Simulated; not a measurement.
# ⁷Li MAS spectrum of paramagnetic Li₂CoP₂O₇ at two spinning rates

Li₂CoP₂O₇ (space group P1̄, No. 2). Each Co ion has spin 3/2; the little of its spin density that sits at the other nuclei shifts their NMR lines. That density was computed with r²SCAN, relaxed atoms and all moments parallel, and scaled down to the polarisation that a field gives above the ordering temperature, as S(S + 1)/(T − θ), with θ set to zero, which leaves the size of the shifts rough. The spread of the sidebands comes from the dipole fields of the ions. The spectra are drawn for 7.05 T (116.7 MHz) and 298 K, with lines of a set width; real ones are often much broader and then run together.

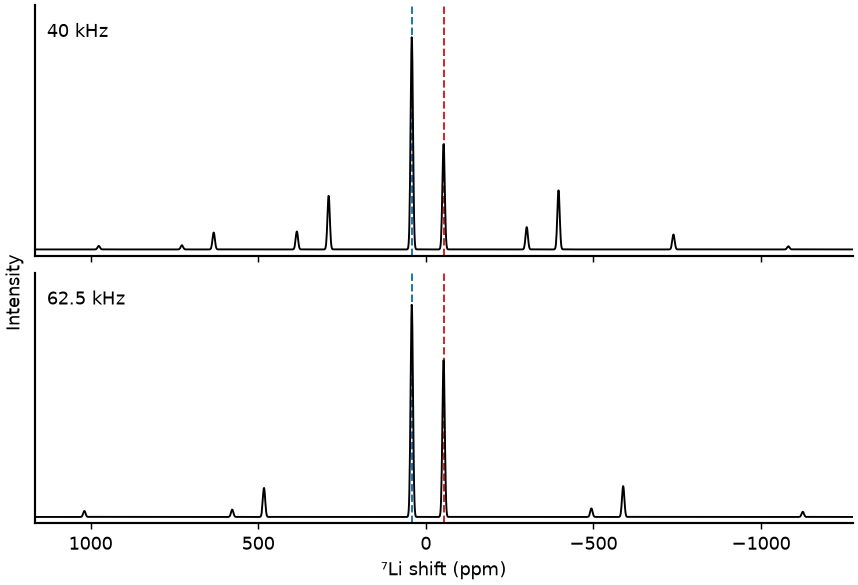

The isotropic lines stand at 42 ppm (Li(1)) and −53 ppm (Li(2)) (dashed) in both spectra. All others are sidebands, 343 ppm apart at 40 kHz and 536 ppm at 62.5 kHz, so they move when the rate changes and give themselves away. Faster spinning also leaves fewer of them. Orbital shifts and those from an anisotropic g aren't included. The moment is taken as spin alone, though Co in this state can carry an orbital part. Quadrupolar couplings are left out too. The structure is taken as given: this run doesn't tell whether it is the form that the compound takes at room conditions.

The run (SCF and fields at the nuclei, r2SCAN, spin-polarised, Li2CoP2O7, 24 atoms, k-mesh 5×4×3, cutoff 500 eV) took 3.1 min on 4 threads of Arm Neoverse V1, shared host.
